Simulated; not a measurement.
# C₆H₁₆Cl₂N₂Sn: single points with varied inputs

Aim: run C₆H₁₆Cl₂N₂Sn under a spread of inputs, and see what each costs and gives.

Method: the settings change from run to run; program: unnamed code, Gaussian basis.

1 further run of the same task is left out (for a known fault of the program).

## 1. The geometry

An earlier PBE0-D4 in a triple-zeta def2 set relaxation fixed the geometry. Sn takes a core potential in def2 sets; no spin-orbit term is included.

SMILES `CC[N](C)[Sn]([Cl])([Cl])[N](C)CC`, 27 atoms, charge 0, spin multiplicity 1.

Atoms are counted from 1 here; the program's logs count them from 0.

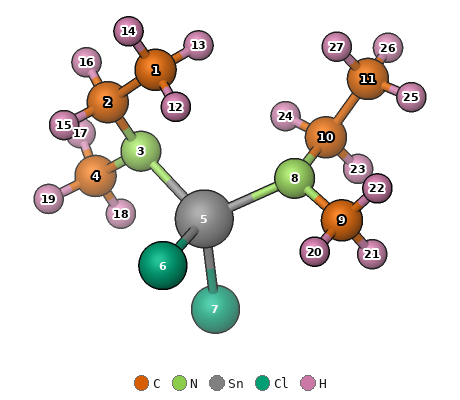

The geometry (carbon orange, nitrogen green, tin grey, chlorine teal, hydrogen pink); atoms are numbered from 1 in the order of the file.

## 2. SPW92/x2c-TZVPPall

This run has atoms shaken by 0.08 Å.

in.yaml

```yaml
crystal:
  periodic: [false, false, false]
  atoms:
    - {symbol: C, position_ang: [-0.859799, 1.960035, -1.040807]}
    - {symbol: C, position_ang: [-1.186394, 2.219998, 0.554834]}
    - {symbol: N, position_ang: [-0.806124, 1.139622, 1.244208]}
    - {symbol: C, position_ang: [-1.282584, 1.239483, 2.701646]}
    - {symbol: Sn, position_ang: [1.035837, 0.220938, 1.126009]}
    - {symbol: Cl, position_ang: [2.838876, 1.681035, 0.701659]}
    - {symbol: Cl, position_ang: [1.384477, -1.128542, 2.967452]}
    - {symbol: N, position_ang: [0.849299, -1.079417, -0.472130]}
    - {symbol: C, position_ang: [2.201334, -1.723519, -0.946612]}
    - {symbol: C, position_ang: [-0.099472, -2.002799, -0.654913]}
    - {symbol: C, position_ang: [-0.688618, -2.165333, -2.139867]}
    - {symbol: H, position_ang: [0.217558, 1.695974, -1.099867]}
    - {symbol: H, position_ang: [-1.393483, 1.262014, -1.249823]}
    - {symbol: H, position_ang: [-1.100803, 2.856577, -1.674171]}
    - {symbol: H, position_ang: [-0.452124, 3.170630, 0.750892]}
    - {symbol: H, position_ang: [-2.070862, 2.534701, 0.763349]}
    - {symbol: H, position_ang: [-2.242816, 1.514296, 2.773398]}
    - {symbol: H, position_ang: [-0.887020, 0.371046, 3.400008]}
    - {symbol: H, position_ang: [-0.741946, 2.182035, 3.177061]}
    - {symbol: H, position_ang: [2.845662, -0.944203, -0.820083]}
    - {symbol: H, position_ang: [2.417387, -2.691503, -0.412706]}
    - {symbol: H, position_ang: [2.055887, -1.976373, -2.001933]}
    - {symbol: H, position_ang: [-0.161701, -2.859953, -0.111060]}
    - {symbol: H, position_ang: [-1.162557, -1.405805, -0.168008]}
    - {symbol: H, position_ang: [0.212136, -2.645331, -2.799040]}
    - {symbol: H, position_ang: [-1.564069, -2.716809, -1.990786]}
    - {symbol: H, position_ang: [-0.892679, -1.276920, -2.602974]}
basis:
  gaussian: {orbitals: x2c-TZVPPall}
hamiltonian: {xc: {name: SPW92}}
```

Run with:

```sh
dft run in.yaml --threads 11 --pin off --events-out ev --progress --plain --max-ram 174080MiB --backend cuda --devices 0, --max-vram 75GiB
```

The program printed:

```text
Functional definition: SPW92
  name "SPW92"
  cite "Dirac, Proc. Camb. Phil. Soc. 26, 376 (1930) doi:10.1017/S0305004100016108"
  cite "Slater, Phys. Rev. 81, 385 (1951) doi:10.1103/PhysRev.81.385"
  cite "Perdew & Wang, Phys. Rev. B 45, 13244 (1992) doi:10.1103/PhysRevB.45.13244"
  exchange = slater_x
  correlation = pw_c
3496 factors; their error is unknown
mean field evaluation 1: about -202294.7061 eV, gradient 1.3e2 eV
mean field evaluation 2: about -202049.4332 eV, gradient 3.2e2 eV
mean field evaluation 4: about -202333.4832 eV, gradient 4.0e1 eV
mean field evaluation 8: about -202336.5837 eV, gradient 1.1e0 eV
mean field evaluation 16: about -202336.5238 eV, gradient 5.2e-3 eV
mean field -202336.52379295 eV, -7435.7301007693 hartree, gradient 7.6e-5 eV, S^2 0.000000; 0 other end points of the search recorded, 0 dependent functions left out
reference -202336.52385364 eV, -7435.7301029995 hartree; 75, 75 occupied and 541, 541 virtual orbitals, 3496 factors
Total energy: -202336.52385364 eV, -7435.7301029995 hartree
Relativity: scalar
```

It took 4.6 s on 1 × H100 with 11 threads of AMD EPYC 7R13, shared host.

## 3. wPBEh/ANO-RCC-VTZP

Options: charge +1, multiplicity 2, restricted open-shell orbitals, coordinates scaled by 1.05.

in.yaml

```yaml
crystal:
  periodic: [false, false, false]
  atoms:
    - {symbol: C, position_ang: [-0.818251, 2.103670, -0.989345]}
    - {symbol: C, position_ang: [-1.094091, 2.358131, 0.553653]}
    - {symbol: N, position_ang: [-0.756797, 1.159402, 1.436320]}
    - {symbol: C, position_ang: [-1.168137, 1.381647, 2.885222]}
    - {symbol: Sn, position_ang: [1.074497, 0.176054, 1.089318]}
    - {symbol: Cl, position_ang: [2.954676, 1.698077, 0.716045]}
    - {symbol: Cl, position_ang: [1.601649, -1.087281, 3.125264]}
    - {symbol: N, position_ang: [1.006263, -1.076328, -0.590096]}
    - {symbol: C, position_ang: [2.309528, -1.723515, -1.033289]}
    - {symbol: C, position_ang: [-0.218279, -1.986515, -0.689150]}
    - {symbol: C, position_ang: [-0.660064, -2.252108, -2.198928]}
    - {symbol: H, position_ang: [0.298167, 1.944623, -1.211715]}
    - {symbol: H, position_ang: [-1.389994, 1.183491, -1.364356]}
    - {symbol: H, position_ang: [-1.152972, 3.012590, -1.602262]}
    - {symbol: H, position_ang: [-0.532570, 3.309038, 0.899626]}
    - {symbol: H, position_ang: [-2.216592, 2.576505, 0.704965]}
    - {symbol: H, position_ang: [-2.312191, 1.500057, 2.936982]}
    - {symbol: H, position_ang: [-0.879819, 0.484692, 3.535679]}
    - {symbol: H, position_ang: [-0.697937, 2.328560, 3.350327]}
    - {symbol: H, position_ang: [3.187046, -1.002739, -0.875170]}
    - {symbol: H, position_ang: [2.539215, -2.703297, -0.465669]}
    - {symbol: H, position_ang: [2.274552, -1.966680, -2.156027]}
    - {symbol: H, position_ang: [-0.026759, -2.997804, -0.160410]}
    - {symbol: H, position_ang: [-1.091564, -1.485668, -0.133207]}
    - {symbol: H, position_ang: [0.144545, -2.818445, -2.786727]}
    - {symbol: H, position_ang: [-1.615570, -2.886706, -2.224110]}
    - {symbol: H, position_ang: [-0.865337, -1.261269, -2.738557]}
basis:
  gaussian: {orbitals: ANO-RCC-VTZP}
total_charge: 1
magnetization: {spin_polarized: false, initial_magnetization: 1}
hamiltonian: {xc: {name: wPBEh}}
output: {forces: true}
```

The command is unchanged.

The program printed (excerpt; [...] marks lines left out):

```text
Functional definition: wPBEh
  name "wPBEh"
  cite "Heyd, Scuseria & Ernzerhof, J. Chem. Phys. 118, 8207 (2003) doi:10.1063/1.1564060"
  cite "Krukau, Vydrov, Izmaylov & Scuseria, J. Chem. Phys. 125, 224106 (2006) doi:10.1063/1.2404663"
  cite "Heyd & Scuseria, J. Chem. Phys. 120, 7274 (2004) doi:10.1063/1.1668634"
  cite "Ernzerhof & Perdew, J. Chem. Phys. 109, 3313 (1998) doi:10.1063/1.476928"
  cite "Perdew, Burke & Ernzerhof, Phys. Rev. Lett. 77, 3865 (1996) doi:10.1103/PhysRevLett.77.3865"
  parent pbe
[...]
4276 factors; their error is unknown
255 factors; integrals over basis functions are off by at most 8.5e-7 eV
[...]
mean field -202630.48011596 eV, -7446.5327963892 hartree, gradient 5.5e-6 eV, S^2 0.750000; 8 other end points of the search recorded, 0 dependent functions left out
[...]
Atom 17 at    -0.879819     0.484692     3.535679 Å, force    -0.343335     1.255108    -1.053388 eV/Å
Atom 18 at    -0.697937     2.328560     3.350327 Å, force    -0.592143    -1.333456    -0.879408 eV/Å
Atom 19 at     3.187046    -1.002739    -0.875170 Å, force    -1.387128    -0.952477    -0.146536 eV/Å
Atom 20 at     2.539215    -2.703297    -0.465669 Å, force    -0.611348     1.442641    -0.718110 eV/Å
Atom 21 at     2.274552    -1.966680    -2.156027 Å, force    -0.161132     0.336935     1.634304 eV/Å
Atom 22 at    -0.026759    -2.997804    -0.160410 Å, force    -0.007786     1.559152    -0.754063 eV/Å
Atom 23 at    -1.091564    -1.485668    -0.133207 Å, force     1.344535    -0.623214    -0.786395 eV/Å
Atom 24 at     0.144545    -2.818445    -2.786727 Å, force    -1.150557     0.806780     0.917031 eV/Å
Atom 25 at    -1.615570    -2.886706    -2.224110 Å, force     1.413946     0.954062     0.207638 eV/Å
Atom 26 at    -0.865337    -1.261269    -2.738557 Å, force     0.282158    -1.433874     0.838317 eV/Å
Dipole moment:    -0.891532    -0.300370    -0.731398 e Å
```

Run time: 37 s. Hardware: 1 × H100 with 11 threads of AMD EPYC 7R13, shared host; peak host memory 3 GiB.

Largest force 2.551 eV/Å.

## 4. PBE/def2-mTZVP

in.yaml

```yaml
crystal:
  periodic: [false, false, false]
  atoms:
    - {symbol: C, position_ang: [-0.779287, 2.003495, -0.942234]}
    - {symbol: C, position_ang: [-1.041991, 2.245839, 0.527289]}
    - {symbol: N, position_ang: [-0.720759, 1.104193, 1.367924]}
    - {symbol: C, position_ang: [-1.112512, 1.315854, 2.747830]}
    - {symbol: Sn, position_ang: [1.023330, 0.167671, 1.037445]}
    - {symbol: Cl, position_ang: [2.813978, 1.617216, 0.681948]}
    - {symbol: Cl, position_ang: [1.525380, -1.035505, 2.976442]}
    - {symbol: N, position_ang: [0.958346, -1.025074, -0.561996]}
    - {symbol: C, position_ang: [2.199550, -1.641443, -0.984085]}
    - {symbol: C, position_ang: [-0.207885, -1.891919, -0.656333]}
    - {symbol: C, position_ang: [-0.628632, -2.144865, -2.094217]}
    - {symbol: H, position_ang: [0.283968, 1.852022, -1.154014]}
    - {symbol: H, position_ang: [-1.323804, 1.127134, -1.299387]}
    - {symbol: H, position_ang: [-1.098069, 2.869133, -1.525964]}
    - {symbol: H, position_ang: [-0.507209, 3.151465, 0.856787]}
    - {symbol: H, position_ang: [-2.111040, 2.453815, 0.671395]}
    - {symbol: H, position_ang: [-2.202087, 1.428626, 2.797125]}
    - {symbol: H, position_ang: [-0.837922, 0.461611, 3.367313]}
    - {symbol: H, position_ang: [-0.664702, 2.217676, 3.190788]}
    - {symbol: H, position_ang: [3.035282, -0.954990, -0.833496]}
    - {symbol: H, position_ang: [2.418300, -2.574569, -0.443494]}
    - {symbol: H, position_ang: [2.166240, -1.873029, -2.053359]}
    - {symbol: H, position_ang: [-0.025485, -2.855051, -0.152771]}
    - {symbol: H, position_ang: [-1.039585, -1.414922, -0.126864]}
    - {symbol: H, position_ang: [0.137661, -2.684233, -2.654026]}
    - {symbol: H, position_ang: [-1.538638, -2.749244, -2.118200]}
    - {symbol: H, position_ang: [-0.824130, -1.201208, -2.608150]}
basis:
  gaussian: {orbitals: def2-mTZVP}
hamiltonian: {xc: {name: PBE}}
output: {forces: true}
```

Same command.

The program printed (excerpt; [...] marks lines left out):

```text
Functional definition: PBE
  name "PBE"
  cite "Perdew, Burke & Ernzerhof, Phys. Rev. Lett. 77, 3865 (1996) doi:10.1103/PhysRevLett.77.3865"
  parent pbe
[...]
2919 factors; their error is unknown
[...]
mean field -40322.25115993 eV, -1481.8153987239 hartree, gradient 8.0e-6 eV, S^2 0.000000; 0 other end points of the search recorded, 0 dependent functions left out
[...]
reference -40322.25122989 eV, -1481.8154012950 hartree; 61, 61 occupied and 219, 219 virtual orbitals, 2919 factors
Total energy: -40322.25122989 eV, -1481.8154012950 hartree
Atom 0 at    -0.779287     2.003495    -0.942234 Å, force    -0.024056     0.045199    -0.013040 eV/Å
Atom 1 at    -1.041991     2.245839     0.527289 Å, force     0.021505     0.095372    -0.127813 eV/Å
Atom 2 at    -0.720759     1.104193     1.367924 Å, force    -0.537874    -0.065735    -0.011733 eV/Å
[...]
Atom 17 at    -0.837922     0.461611     3.367313 Å, force     0.038898    -0.180193     0.160930 eV/Å
Atom 18 at    -0.664702     2.217676     3.190788 Å, force     0.083634     0.223260     0.147638 eV/Å
Atom 19 at     3.035282    -0.954990    -0.833496 Å, force     0.204894     0.134501     0.010225 eV/Å
Atom 20 at     2.418300    -2.574569    -0.443494 Å, force     0.084372    -0.243532     0.109116 eV/Å
Atom 21 at     2.166240    -1.873029    -2.053359 Å, force     0.019872    -0.053878    -0.245038 eV/Å
Atom 22 at    -0.025485    -2.855051    -0.152771 Å, force     0.020198    -0.253029     0.128919 eV/Å
Atom 23 at    -1.039585    -1.414922    -0.126864 Å, force    -0.202908     0.083175     0.113973 eV/Å
Atom 24 at     0.137661    -2.684233    -2.654026 Å, force     0.146969    -0.130529    -0.152424 eV/Å
Atom 25 at    -1.538638    -2.749244    -2.118200 Å, force    -0.211628    -0.141346    -0.018598 eV/Å
Atom 26 at    -0.824130    -1.201208    -2.608150 Å, force    -0.052308     0.201107    -0.133840 eV/Å
Dipole moment:    -0.557155    -0.017153    -0.361884 e Å
```

It took 7 s on 1 × H100 with 11 threads of AMD EPYC 7R13, shared host.

Largest force 0.769 eV/Å, dipole 3.19 D.

## 5. r2SCAN0/def2-TZVPD

This run has charge -1, multiplicity 2.

Changes to in.yaml since step 4:

```diff
@@ -31,4 +31,6 @@
 basis:
-  gaussian: {orbitals: def2-mTZVP}
-hamiltonian: {xc: {name: PBE}}
+  gaussian: {orbitals: def2-TZVPD}
+total_charge: -1
+magnetization: {spin_polarized: true, initial_magnetization: 1}
+hamiltonian: {xc: {name: r2SCAN0}}
 output: {forces: true}
```

The command is unchanged.

The program printed (excerpt; [...] marks lines left out):

```text
Functional definition: r2SCAN0
  name "r2SCAN0"
  cite "Bursch, Neugebauer, Ehlert & Grimme, J. Chem. Phys. 156, 134105 (2022) doi:10.1063/5.0086040"
  cite "Furness, Kaplan, Ning, Perdew & Sun, J. Phys. Chem. Lett. 11, 8208 (2020) doi:10.1021/acs.jpclett.0c02405"
  cite "Furness, Kaplan, Ning, Perdew & Sun, J. Phys. Chem. Lett. 11, 9248 (2020) doi:10.1021/acs.jpclett.0c03077"
  parent r2scan
[...]
3322 factors; their error is unknown
[...]
mean field -40340.00731341 eV, -1482.4679253289 hartree, gradient 5.3e-5 eV, S^2 0.753942; 3 other end points of the search recorded, 0 dependent functions left out
[...]
reference -40340.00735025 eV, -1482.4679266826 hartree; 62, 61 occupied and 526, 527 virtual orbitals, 3322 factors
Total energy: -40340.00735025 eV, -1482.4679266826 hartree
Atom 0 at    -0.779287     2.003495    -0.942234 Å, force     0.096147     0.038022    -0.157785 eV/Å
[...]
Atom 17 at    -0.837922     0.461611     3.367313 Å, force     0.039882     0.088565    -0.096183 eV/Å
Atom 18 at    -0.664702     2.217676     3.190788 Å, force     0.000191    -0.021815     0.015276 eV/Å
Atom 19 at     3.035282    -0.954990    -0.833496 Å, force    -0.116986    -0.037063     0.071009 eV/Å
Atom 20 at     2.418300    -2.574569    -0.443494 Å, force     0.017034     0.015485    -0.016198 eV/Å
Atom 21 at     2.166240    -1.873029    -2.053359 Å, force     0.103991    -0.062754     0.015056 eV/Å
Atom 22 at    -0.025485    -2.855051    -0.152771 Å, force    -0.049835    -0.010965    -0.047006 eV/Å
Atom 23 at    -1.039585    -1.414922    -0.126864 Å, force     0.080084    -0.010497    -0.010091 eV/Å
Atom 24 at     0.137661    -2.684233    -2.654026 Å, force    -0.064398     0.071233     0.065945 eV/Å
Atom 25 at    -1.538638    -2.749244    -2.118200 Å, force     0.008185     0.011591    -0.065882 eV/Å
Atom 26 at    -0.824130    -1.201208    -2.608150 Å, force     0.041411    -0.098473     0.080010 eV/Å
Dipole moment:    -0.946307    -0.088801    -0.769517 e Å
```

Run time: 12 s. Hardware: 1 × H100 with 11 threads of AMD EPYC 7R13, shared host.

Largest force 2.646 eV/Å, ⟨S²⟩ 0.754.

## 6. BLYP/def2-SVP

This run has multiplicity 3, D4 dispersion.

Changes to in.yaml since step 5:

```diff
@@ -31,6 +31,4 @@
 basis:
-  gaussian: {orbitals: def2-TZVPD}
-total_charge: -1
-magnetization: {spin_polarized: true, initial_magnetization: 1}
-hamiltonian: {xc: {name: r2SCAN0}}
-output: {forces: true}
+  gaussian: {orbitals: def2-SVP}
+magnetization: {spin_polarized: true, initial_magnetization: 2}
+hamiltonian: {xc: {name: BLYP}, dispersion: d4}
```

Run with:

```sh
dft run in.yaml --threads 11 --pin off --events-out ev --progress --plain --max-ram 174080MiB --backend cpu
```

The program printed:

```text
Functional definition: BLYP
  name "BLYP"
  cite "Becke, Phys. Rev. A 38, 3098 (1988) doi:10.1103/PhysRevA.38.3098"
  cite "Lee, Yang & Parr, Phys. Rev. B 37, 785 (1988) doi:10.1103/PhysRevB.37.785"
  parameter beta = 0.0042
  parameter a = 0.04918
  parameter b = 0.132
  parameter c = 0.2533
  parameter d = 0.349
  exchange = b88_x(beta = beta)
  correlation = lyp_c(a = a, b = b, c = c, d = d)
2901 factors; their error is unknown
mean field evaluation 1: about -40280.9847 eV, gradient 8.0e1 eV
mean field evaluation 2: about -40076.1237 eV, gradient 2.0e2 eV
mean field evaluation 4: about -40308.8817 eV, gradient 3.8e1 eV
mean field evaluation 8: about -40314.8317 eV, gradient 1.5e1 eV
mean field evaluation 16: about -40316.5504 eV, gradient 1.0e0 eV
mean field evaluation 32: about -40312.9302 eV, gradient 9.6e0 eV
mean field -40316.42110097 eV, -1481.6011480090 hartree, gradient 1.6e-5 eV, S^2 2.004613; 4 other end points of the search recorded, 0 dependent functions left out
reference -40316.42156935 eV, -1481.6011652215 hartree; 62, 60 occupied and 192, 194 virtual orbitals, 2901 factors
Total energy: -40318.27006221 eV, -1481.6690960812 hartree
```

Wall time 9.5 s (11 threads of AMD EPYC 7R13, shared host).

⟨S²⟩ 2.005.

## 7. PBEsol/def2-TZVP

This run has charge +1, multiplicity 2, atoms shaken by 0.15 Å, density fitting with def2-universal-jkfit, a point charge of 1.00 e beside it, the search for lower states set to light.

in.yaml

```yaml
crystal:
  periodic: [false, false, false]
  atoms:
    - {symbol: C, position_ang: [-0.772378, 1.916164, -0.853182]}
    - {symbol: C, position_ang: [-0.774838, 2.331683, 0.498865]}
    - {symbol: N, position_ang: [-0.614373, 0.898910, 1.331433]}
    - {symbol: C, position_ang: [-0.959685, 1.538274, 2.852682]}
    - {symbol: Sn, position_ang: [0.903227, 0.014711, 1.109721]}
    - {symbol: Cl, position_ang: [2.731538, 1.655600, 0.692574]}
    - {symbol: Cl, position_ang: [1.750449, -1.023606, 3.230211]}
    - {symbol: N, position_ang: [0.996504, -0.983256, -0.401227]}
    - {symbol: C, position_ang: [2.108420, -1.647686, -1.099012]}
    - {symbol: C, position_ang: [-0.216653, -2.004580, -0.357393]}
    - {symbol: C, position_ang: [-0.652937, -2.168757, -2.259212]}
    - {symbol: H, position_ang: [0.253506, 1.595219, -1.167751]}
    - {symbol: H, position_ang: [-1.108625, 1.249820, -1.235461]}
    - {symbol: H, position_ang: [-1.032622, 2.621872, -1.389691]}
    - {symbol: H, position_ang: [-0.579782, 3.406646, 0.911277]}
    - {symbol: H, position_ang: [-2.132962, 2.351551, 0.534728]}
    - {symbol: H, position_ang: [-2.327154, 1.352310, 2.842848]}
    - {symbol: H, position_ang: [-0.936364, 0.425521, 3.291013]}
    - {symbol: H, position_ang: [-1.029495, 2.320987, 2.851829]}
    - {symbol: H, position_ang: [3.035384, -1.033668, -0.554874]}
    - {symbol: H, position_ang: [2.501461, -2.706030, -0.306712]}
    - {symbol: H, position_ang: [2.332273, -1.894666, -2.273929]}
    - {symbol: H, position_ang: [0.119852, -2.838698, 0.029737]}
    - {symbol: H, position_ang: [-1.149592, -1.436951, -0.090145]}
    - {symbol: H, position_ang: [0.230944, -2.327662, -2.620605]}
    - {symbol: H, position_ang: [-1.473985, -2.862851, -1.896287]}
    - {symbol: H, position_ang: [-0.823621, -1.165143, -2.485506]}
basis:
  gaussian: {orbitals: def2-TZVP, fitting: {mean_field: def2-universal-jkfit}, point_charges: [{charge: 1.00, position_ang: [6.505, 0.171, 0.772]}]}
total_charge: 1
magnetization: {spin_polarized: true, initial_magnetization: 1}
hamiltonian: {xc: {name: PBEsol}}
scf: {lower_state_search: light}
output: {forces: true}
```

Run with:

```sh
dft run in.yaml --threads 11 --pin off --events-out ev --progress --plain --max-ram 174080MiB --backend cuda --devices 0, --max-vram 75GiB
```

The program printed (excerpt; [...] marks lines left out):

```text
Functional definition: PBEsol
  name "PBEsol"
  cite "Perdew et al., Phys. Rev. Lett. 100, 136406 (2008) doi:10.1103/PhysRevLett.100.136406"
  cite "Perdew, Burke & Ernzerhof, Phys. Rev. Lett. 77, 3865 (1996) doi:10.1103/PhysRevLett.77.3865"
  parent pbesol
[...]
1366 factors; integrals over basis functions are off by at most 6.2e-1 eV
[...]
mean field -40213.40097718 eV, -1477.8152282892 hartree, gradient 5.9e-5 eV, S^2 0.752441; 4 other end points of the search recorded, 0 dependent functions left out
[...]
reference -40213.40104189 eV, -1477.8152306671 hartree; 61, 60 occupied and 407, 408 virtual orbitals, 1366 factors
Total energy: -40213.40104189 eV, -1477.8152306671 hartree
Atom 0 at    -0.772378     1.916164    -0.853182 Å, force    12.476485     8.084667     8.805705 eV/Å
Atom 1 at    -0.774838     2.331683     0.498865 Å, force    -5.808056    -2.881891     2.339369 eV/Å
[...]
Atom 17 at    -0.936364     0.425521     3.291013 Å, force     0.932515     3.332356     1.201700 eV/Å
Atom 18 at    -1.029495     2.320987     2.851829 Å, force    -0.641624    27.384631     1.012090 eV/Å
Atom 19 at     3.035384    -1.033668    -0.554874 Å, force    -1.487782    -0.895968    -2.260425 eV/Å
Atom 20 at     2.501461    -2.706030    -0.306712 Å, force    -1.568805     2.164839    -2.578117 eV/Å
Atom 21 at     2.332273    -1.894666    -2.273929 Å, force    -1.251383     0.838002     2.726147 eV/Å
Atom 22 at     0.119852    -2.838698     0.029737 Å, force     1.262938    -4.877307     2.026108 eV/Å
Atom 23 at    -1.149592    -1.436951    -0.090145 Å, force     0.670036    -0.886029     0.548881 eV/Å
Atom 24 at     0.230944    -2.327662    -2.620605 Å, force     5.164389    -2.578170    -2.499180 eV/Å
Atom 25 at    -1.473985    -2.862851    -1.896287 Å, force     0.800359     0.436687    -1.704171 eV/Å
Atom 26 at    -0.823621    -1.165143    -2.485506 Å, force    -1.429403     1.906218    -0.328238 eV/Å
Dipole moment:    -2.059864    -0.331087    -0.978158 e Å
```

Wall time 10 s (1 × H100 with 11 threads of AMD EPYC 7R13, shared host).

Largest force 34.318 eV/Å, ⟨S²⟩ 0.752.

(Part 1 of 2 ends here.)
